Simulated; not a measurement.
## Phonon-limited resistivity of BaNi2P2 (I4/mmm)

How good a conductor is BaNi2P2 (I4/mmm) when only phonons scatter, and how much computing does the answer need?

Main program and level: unnamed code; DFT PBEsol, scalar-relativistic, plane waves, PAW.

**1. Set-up**

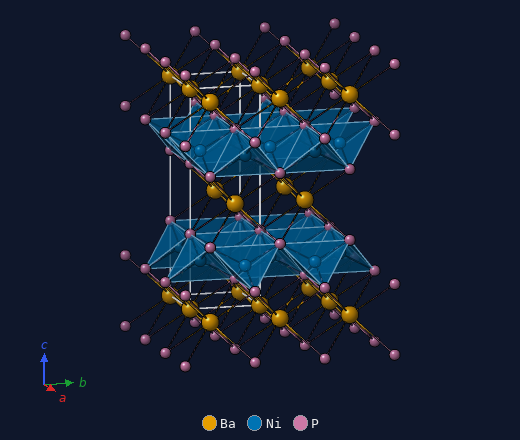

The starting structure, seen slightly off an axis (barium orange, nickel blue, phosphorus pink). 2×2×1 cells are drawn. This picture shows the conventional cell, with its axes. Some periodic images of atoms are drawn too.

**2. Relaxation**

The structure is brought to rest under this functional.

The input, input.yaml:

```yaml
crystal:
  lattice:
    - [-1.9547469421, 1.9547469421, 6.041130156]
    - [1.9547469421, -1.9547469421, 6.041130156]
    - [1.9547469421, 1.9547469421, -6.041130156]
  atoms:
    - { symbol: Ba, position: [0.0, 0.0, 0.0] }
    - { symbol: Ni, position: [0.75, 0.25, 0.5] }
    - { symbol: Ni, position: [0.25, 0.75, 0.5] }
    - { symbol: P, position: [0.66077013, 0.66077013, 0.0] }
    - { symbol: P, position: [0.33922987, 0.33922987, 0.0] }
kpoints:
  mp_grid: { grid: [10, 10, 10] }
hamiltonian:
  xc: pbesol
scf:
  occupations: { method: gaussian, width: 0.1 }
output:
  forces: true
  stress: true
  eigenvalues: true
relax:
  adjacent_minimum: "off"
  f_tol: 0.005
  max_steps: 80
  cell: { stress_tol: 0.05 }
```

Started as:

```
$ dft run input.yaml --threads 16 --pin off --max-ram 61440MiB --backend cuda --events-out ev --progress --plain --runs-dir out
```

Numbers of over 12 decimals in the logs are rounded to 6 here.

Log:

```text
basis.fft_grid_basis auto: the FFT boxes are laid along the combinations [[1, 0, 1], [0, 1, 1], [0, 0, 1]] of the cell's own vectors, 3.909, 3.909 and 6.644 Å long. The dense box has 27×27×45 points. Along the cell's own vectors, as sized, it would have 45×45×45, 2.78 times as many. Of the 16 symmetry operations that the crystal satisfies within crystal.symmetry.tolerance (time reversal apart; of a slab, those that k [...]
Engine: dft, aarch64-unknown-linux-gnu
Pseudopotentials: kind: paw
Pseudopotential: Ba, paw, valence charge 10, recommended cutoff 420 eV (normal), Ba.paw
Pseudopotential: Ni, paw, valence charge 18, recommended cutoff 420 eV (normal), Ni.paw
Pseudopotential: P, paw, valence charge 5, recommended cutoff 420 eV (normal), P.paw
Functional definition: PBEsol
  exchange = pbesol_x
  correlation = pbesol_c
[...]
Crystal: 5 atoms, lattice volume = 92.333 Å³
Basis set: ecut = 420 eV, 1801 PW (Γ), FFT grids on a1+a3, a2+a3, a3, exchange–correlation on 54×54×90 points (8 copies of the dense FFT grid, shifted against one another)
Bands: 34, of which v1, the nominal top of the filled ones, is band 28 counted from 1 (27 counted from 0)
Symmetry: 16 space group operations
Space group: I4/mmm (ITA 139), of the structure as read, at distance tolerance 4.5e-5 Å
k-points: 102 of 1000
Non-local potential: Ba, projectors of the file, l = 0: 3, l = 1: 2, l = 2: 2, l = 3: 2
Non-local potential: Ni, projectors of the file, l = 0: 3, l = 1: 2, l = 2: 3, l = 3: 1
Non-local potential: P, projectors of the file, l = 0: 2, l = 1: 2, l = 2: 2
PAW form: soft (Blöchl's): semilocal exchange-correlation on the pseudo side does not see the compensation charge
PAW frozen core: Ba, regenerated for the run's functional, and the local potential with it (the file was generated under x = pbe(κ = 0.804, μ = 0.219515), c = pbe(β = 0.066725))
PAW frozen core: Ni, regenerated for the run's functional, and the local potential with it (the file was generated under x = pbe(κ = 0.804, μ = 0.219515), c = pbe(β = 0.066725))
PAW frozen core: P, regenerated for the run's functional, and the local potential with it (the file was generated under x = pbe(κ = 0.804, μ = 0.219515), c = pbe(β = 0.066725))
PAW one-centre angular grid: Ba, 194 points (default); XC on 64 Gauss nodes
PAW one-centre angular grid: Ni, 590 points (default); XC on 64 Gauss nodes
PAW one-centre angular grid: P, 110 points (default); XC on 64 Gauss nodes
Initial density: superposition of atomic densities (neutral atoms: chi_scale 0, normalization atom), corrected by the library's trained network
Initial wavefunctions: pseudopotential atomic-orbital guess
[...]
Functional: x = pbesol(κ = 0.804, μ = 0.123457), c = pbesol(β = 0.046)
SCF iter   1: F=—  HF=-18956.903932 eV  |F-HF|=—  |Δ(HF+E_count)|=         —  Δρ=1.21e-2  dr2=7.87e-2  ethr=1.77e-3  ⟨swp⟩=8.6  Hψ=17663  notcnv=0
preconditioner: auto → Kerker (q_TF=auto, 2.510 Å⁻¹)  [metal: Δε(μ)=0.011 eV  Ē_g=7.911 eV  σ=0.100 eV  W_gap=0.06  n_scr=32 (ndim 8)  ℏωp=23.8 eV  f_vac=0.000  D(μ)=3.48/eV (n_scr^D=32)]
SCF iter   2: F=—  HF=-18956.891190 eV  |F-HF|=—  |Δ(HF+E_count)|=   1.27e-2  Δρ=2.46e-3  dr2=4.79e-3  ethr=1.41e-4  ⟨swp⟩=2.0  Hψ=7673  notcnv=0
[...]
SCF iter   8: F=-18956.890244 eV  HF=-18956.890244 eV  |F-HF|=2.06e-8  |Δ(HF+E_count)|=   1.73e-8  Δρ=3.79e-6  dr2=2.62e-8  ethr=1.79e-10  ⟨swp⟩=7.2  Hψ=19284  notcnv=0
SCF 1 converged in 8 iterations: F = -18956.890244 eV  dr2 = 2.62e-8
  greatest PAW one-centre occupation: 1.001 electrons in one spin orbital (limit 2), on the Ni atom at site 1 (counted from 0), in its partial waves of l = 1
relax step   1: F+E_penalty+E_count = -18956.89024378 eV  Δ(F+E_penalty+E_count) = +0.000e0 eV  max|allowed force component| = 1.202e-1 eV/Å  Δτ_max = 0.0000 Å  P = -3.021 GPa  Ω = 92.333 Å³  (8 SCF iters, dr2 threshold 1.00e-7 eV, accepted)
[...]
relax step   2: F+E_penalty+E_count = -18956.93099102 eV  Δ(F+E_penalty+E_count) = -4.075e-2 eV  max|allowed force component| = 1.250e-1 eV/Å  Δτ_max = 0.0619 Å  P = +0.426 GPa  Ω = 87.425 Å³  energy of the carried Pulay correction = +9.081e-4 eV  (7 SCF iters, dr2 threshold 5.00e-7 eV, accepted)
[...]
relax step   3: F+E_penalty+E_count = -18956.93682807 eV  Δ(F+E_penalty+E_count) = -5.837e-3 eV  max|allowed force component| = 4.337e-3 eV/Å  Δτ_max = 0.0178 Å  P = -0.238 GPa  Ω = 88.481 Å³  energy of the carried Pulay correction = +7.085e-4 eV  (6 SCF iters, dr2 threshold 5.00e-7 eV, accepted)
[...]
relax step   4: F+E_penalty+E_count = -18956.93739476 eV  Δ(F+E_penalty+E_count) = -5.667e-4 eV  max|allowed force component| = 1.831e-2 eV/Å  Δτ_max = 0.0001 Å  P = -0.065 GPa  Ω = 88.364 Å³  energy of the carried Pulay correction = +7.304e-4 eV  (6 SCF iters, dr2 threshold 3.62e-7 eV, accepted)
[...]
relax step   5: F+E_penalty+E_count = -18956.93781572 eV  Δ(F+E_penalty+E_count) = -4.210e-4 eV  max|allowed force component| = 1.350e-2 eV/Å  Δτ_max = 0.0034 Å  P = +0.041 GPa  Ω = 88.228 Å³  energy of the carried Pulay correction = +7.560e-4 eV  (7 SCF iters, dr2 threshold 5.38e-8 eV, accepted)
[...]
relax step   6: F+E_penalty+E_count = -18956.93784372 eV  Δ(F+E_penalty+E_count) = -2.800e-5 eV  max|allowed force component| = 3.739e-3 eV/Å  Δτ_max = 0.0019 Å  P = -0.018 GPa  Ω = 88.234 Å³  energy of the carried Pulay correction = +7.549e-4 eV  (6 SCF iters, dr2 threshold 1.14e-8 eV, accepted)
[...]
SCF 7 converged in 6 iterations: F = -18956.937154 eV  dr2 = 2.81e-11
relax step   7: F+E_penalty+E_count = -18956.93715442 eV  Δ(F+E_penalty+E_count) = +6.893e-4 eV  max|allowed force component| = 3.512e-3 eV/Å  Δτ_max = 0.0000 Å  P = -0.019 GPa  Ω = 88.234 Å³  stress off target by 2.19e-2 GPa  SCF on the basis re-selected at this cell (its energy is not comparable with the rows above)  (6 SCF iters)
basis re-selected at this cell: Δ(F+E_penalty+E_count) = +6.893e-4 eV, ΔP = -0.001 GPa vs the last step (what re-selecting the basis moved, of the pressure what is left beyond the Pulay correction that the steps carried, after the strain that the cell walked since its last selection, with what the two solves' SCF thresholds leave and, on support functions, any second-order correction that the steps lacked; it is no m [...]
SCF converged after 6 iterations
Free energy (F): -18956.937154 eV
Harris-Foulkes:  -18956.937154 eV  (|F-HF|=2.55e-11)
Internal energy: -18956.919967 eV  (E = F + TS)
E sigma→0 (E₀):  -18956.928561 eV
Entropy (-TS):   -0.017187 eV (-3.437 meV/atom)
Fermi energy:    12.275689 eV
--- Per-component energies (eV) ---
  E_band       = -749.467299
  E_kinetic    = 884.012506
  E_local      = -11564.228525  (includes V_loc(G=0)·N_el)
  E_nonlocal   = 1400.343553
  E_hartree    = 5057.350640
  E_xc         = -462.192680
  E_vxc        = -481.488669  (∫ρ·V_xc dr)
  E_paw        = -9440.574641  (= ΣΔE_a)
  E_vpaw       = -1102.808920  (= ΣTr[D̂ρ^β])
  E_aug_tail   = 0.000984  (compensation charges beyond the density's cutoff)
  E_ewald      = -4832.270007
  E_core_change = 0.638203  (= ΣΔE_core)
  E_smearing   = -0.017187  (= −TS)
  E_closure    = 0.000000  (closes the sum)
  Σ components = -18956.937154   (vs F -18956.937154, Δ=0.00e0)
--- Forces (eV/Å), atoms counted from 1 ---
  atom   1  Ba     0.00000000     0.00000000     0.00000000
  atom   2  Ni     0.00000000    -0.00000000     0.00000000
  atom   3  Ni    -0.00000000    -0.00000000    -0.00000000
  atom   4  P     -0.00000000     0.00000000     0.00351180
  atom   5  P     -0.00000000     0.00000000    -0.00351180
  max |Σ_I F_I| component: 6.51e-19 eV/Å
--- Stress (GPa, compression-positive) ---
       -0.021906      -0.000000      -0.000000
       -0.000000      -0.021906       0.000000
       -0.000000      -0.000000      -0.013824
  P = ⅓ Tr σ = -0.0192 GPa (-0.192 kbar)
--- Band table (eV; the first three rows and the last of 102) ---
  k-point 0: bands = [... 24 lower, 10.9149, 10.9149, 11.2279, 12.6199, 14.1636, 14.1636, 14.8371, 15.3042, ... 2 higher]
  k-point 1: bands = [... 24 lower, 10.6250, 10.7803, 11.4167, 12.6124, 13.4880, 14.4492, 14.5191, 16.0105, ... 2 higher]
  k-point 2: bands = [... 24 lower, 10.4689, 10.4952, 11.5037, 12.4455, 12.7679, 13.9773, 15.3083, 15.9871, ... 2 higher]
  k-point 101: bands = [... 24 lower, 11.1137, 11.2279, 11.5910, 11.6856, 12.9550, 13.9496, 13.9496, 14.9751, ... 2 higher]
--- Relaxed structure (6 steps of the walk, 6 accepted, 1 SCFs on fresh bases) ---
  F+E_penalty+E_count = -18956.93715442 eV   max|allowed force component| = 3.512e-3 eV/Å   (the final SCF, on the basis selected at the relaxed cell)
  cell:  # Å, volume = 88.2342 Å³
    - [-1.927519, 1.927519, 5.937170]
    - [1.927519, -1.927519, 5.937170]
    - [1.927519, 1.927519, -5.937170]
  atoms:
    - { symbol: Ba, position: [0, 0, 0] }
    - { symbol: Ni, position: [0.75, 0.250000, 0.500000] }
    - { symbol: Ni, position: [0.250000, 0.75, 0.500000] }
    - { symbol: P, position: [0.656674, 0.656674, 0] }
    - { symbol: P, position: [0.343326, 0.343326, 0] }
```

The job ended after 6.2 s (1 × NVIDIA GB200 with 16 threads of Arm Neoverse V2, shared host; peak memory 1.2 GiB).

This run has no spin polarisation, although Ni can carry a moment.

The steps of the relaxation:

| step | energy less that of the first step (eV) | largest force component (eV/Å) | pressure (GPa) | volume (Å³) |
| --- | --- | --- | --- | --- |
| 1 | 0.0000 | 0.1202 | -3.02 | 92.33 |
| 2 | -0.0407 | 0.1250 | 0.43 | 87.42 |
| 3 | -0.0466 | 0.0043 | -0.24 | 88.48 |
| 4 | -0.0472 | 0.0183 | -0.07 | 88.36 |
| 5 | -0.0476 | 0.0135 | 0.04 | 88.23 |
| 6 | -0.0476 | 0.0037 | -0.02 | 88.23 |
| 7* | -0.0469 | 0.0035 | -0.02 | 88.23 |

Relaxation steps marked * repeat the geometry before them on a plane-wave basis chosen anew for their cell, so energy and pressure can jump there.

The run keeps the 16 symmetry operations that it works with, so distortions that break them were not tested.

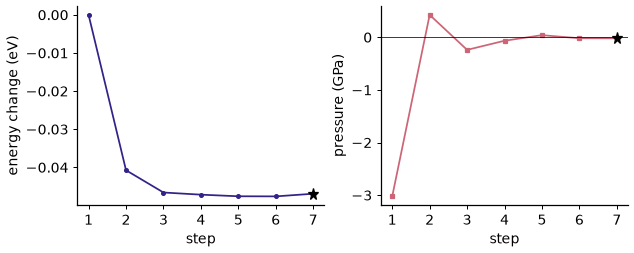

Energy and pressure along the relaxation. Stars mark steps on a basis chosen anew.

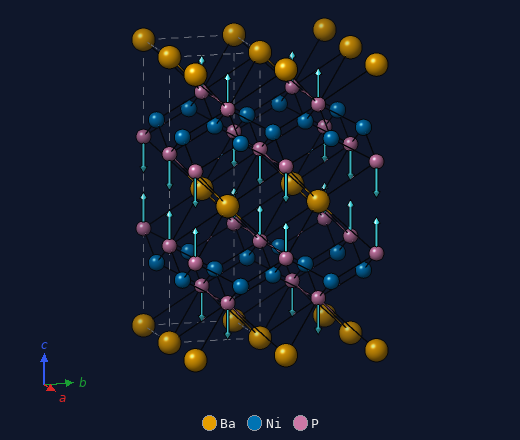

Displacements in the relaxation, exaggerated, measured against the changing cell; the longest in the cell stands for 0.05 Å. 2×2×1 conventional cells are drawn. Some periodic images of atoms are drawn too.

| conventional cell, symmetrised | before | after | change |
| --- | --- | --- | --- |
| a (Å) | 3.909 | 3.855 | -1.4 % |
| b (Å) | 3.909 | 3.855 | -1.4 % |
| c (Å) | 12.082 | 11.874 | -1.7 % |
| volume (Å³/atom) | 18.47 | 17.65 | -4.4 % |

The atoms that moved most (Å, as changes of fractional coordinates times the final cell):

| atom | dx | dy | dz | length |
| --- | --- | --- | --- | --- |
| P5 | 0.000 | 0.000 | 0.049 | 0.049 |
| P4 | 0.000 | 0.000 | -0.049 | 0.049 |

The relaxed structure:

```xyz
5
Lattice="-1.9275 1.9275 5.9372 1.9275 -1.9275 5.9372 1.9275 1.9275 -5.9372" Properties=species:S:1:pos:R:3 pbc="T T T"
Ba    0.0000    0.0000    0.0000
Ni    0.0000    1.9275    2.9686
Ni    1.9275    0.0000    2.9686
P     0.0000    0.0000    7.7976
P     0.0000    0.0000    4.0768
```

Numbers from this step:

```
pressure          : -0.01921 GPa
volume per atom   : 17.65 Å³
metallic on mesh  : yes
gap on the k-mesh : 0 eV
```

The largest force is now 0.0035 eV/Å and the largest stress component 0.022 GPa.

**3. Relaxing tightly for phonons**

Phonons are second derivatives about the minimum, so the remaining forces must be small: the thresholds are tightened.

The input, input.yaml:

```yaml
crystal:
  lattice:
    - [-1.9275187023, 1.9275187023, 5.9371704356]
    - [1.9275187023, -1.9275187023, 5.9371704356]
    - [1.9275187023, 1.9275187023, -5.9371704356]
  atoms:
    - { symbol: Ba, position: [0.0, 0.0, 0.0] }
    - { symbol: Ni, position: [0.75, 0.25, 0.5] }
    - { symbol: Ni, position: [0.25, 0.75, 0.5] }
    - { symbol: P, position: [0.6566738541, 0.6566738541, 0.0] }
    - { symbol: P, position: [0.3433261459, 0.3433261459, 0.0] }
kpoints:
  mp_grid: { grid: [12, 12, 12] }
hamiltonian:
  xc: pbesol
scf:
  occupations: { method: methfessel_paxton, width: 0.2 }
output:
  forces: true
  stress: true
  eigenvalues: true
relax:
  adjacent_minimum: "off"
  f_tol: 0.001
  max_steps: 60
  cell: { stress_tol: 0.01 }
```

Log:

```text
[the first part of the log is left out]
  E_core_change = 0.638203  (= ΣΔE_core)
  E_smearing   = 0.001712  (= −TS)
  E_closure    = 0.000000  (closes the sum)
  Σ components = -18956.926261   (vs F -18956.926261, Δ=0.00e0)
--- Forces (eV/Å), atoms counted from 1 ---
  atom   1  Ba     0.00000000    -0.00000000    -0.00000000
  atom   2  Ni     0.00000000    -0.00000000     0.00000000
  atom   3  Ni    -0.00000000    -0.00000000    -0.00000000
  atom   4  P      0.00000000    -0.00000000    -0.00079642
[...]
P = ⅓ Tr σ = -0.0017 GPa (-0.017 kbar)
--- Band table (eV; the first three rows and the last of 163) ---
[...]
--- Relaxed structure (4 steps of the walk, 4 accepted, 1 SCFs on fresh bases) ---
[...]
cell:  # Å, volume = 88.2514 Å³
    - [-1.928759, 1.928759, 5.930697]
    - [1.928759, -1.928759, 5.930697]
    - [1.928759, 1.928759, -5.930697]
  atoms:
    - { symbol: Ba, position: [0, 0, 0] }
    - { symbol: Ni, position: [0.75, 0.250000, 0.5] }
    - { symbol: Ni, position: [0.250000, 0.75, 0.5] }
    - { symbol: P, position: [0.656853, 0.656853, 0] }
    - { symbol: P, position: [0.343147, 0.343147, 0] }
```

Elapsed: 5.6 s, on 1 × NVIDIA GB200 with 16 threads; peak memory 1.2 GiB; 24 s of CPU time.

The steps of the relaxation:

| step | energy less that of the first step (eV) | largest force component (eV/Å) | pressure (GPa) | volume (Å³) |
| --- | --- | --- | --- | --- |
| 1 | 0.0000 | 0.0168 | -0.03 | 88.23 |
| 2 | 0.0000 | 0.0085 | -0.03 | 88.25 |
| 3 | -0.0001 | 0.0007 | 0.02 | 88.23 |
| 4 | 0.0000 | 0.0008 | 0.00 | 88.25 |
| 5 | -0.0001 | 0.0008 | 0.00 | 88.25 |

The log counts 1 steps on a newly chosen plane-wave basis, not all of them marked here; energy and pressure can jump at such steps.

| conventional cell, symmetrised | before | after | change |
| --- | --- | --- | --- |
| a (Å) | 3.855 | 3.858 | +0.1 % |
| b (Å) | 3.855 | 3.858 | +0.1 % |
| c (Å) | 11.874 | 11.861 | -0.1 % |
| volume (Å³/atom) | 17.65 | 17.65 | +0.0 % |

The relaxed structure:

```xyz
5
Lattice="-1.9288 1.9288 5.9307 1.9288 -1.9288 5.9307 1.9288 1.9288 -5.9307" Properties=species:S:1:pos:R:3 pbc="T T T"
Ba    0.0000    0.0000    0.0000
Ni    0.0000    1.9288    2.9653
Ni    1.9288    0.0000    2.9653
P     0.0000    0.0000    7.7912
P     0.0000    0.0000    4.0702
```

This step gave:

```
pressure : -0.001716 GPa
```

The largest force is now 8.0e-4 eV/Å and the largest stress component 0.0059 GPa, small enough for phonons.

(Part 1 of 3 ends here.)

[Logs are printed without paths, hosts, clocks, repeated set-up lines and the standing remarks that a program may print on its own settings, such as how far it seeks lower states.]

[Hosts, paths, dates, database ids (printed as entryN), source tags and the programs' standing remarks are cut or masked in the printed files.]
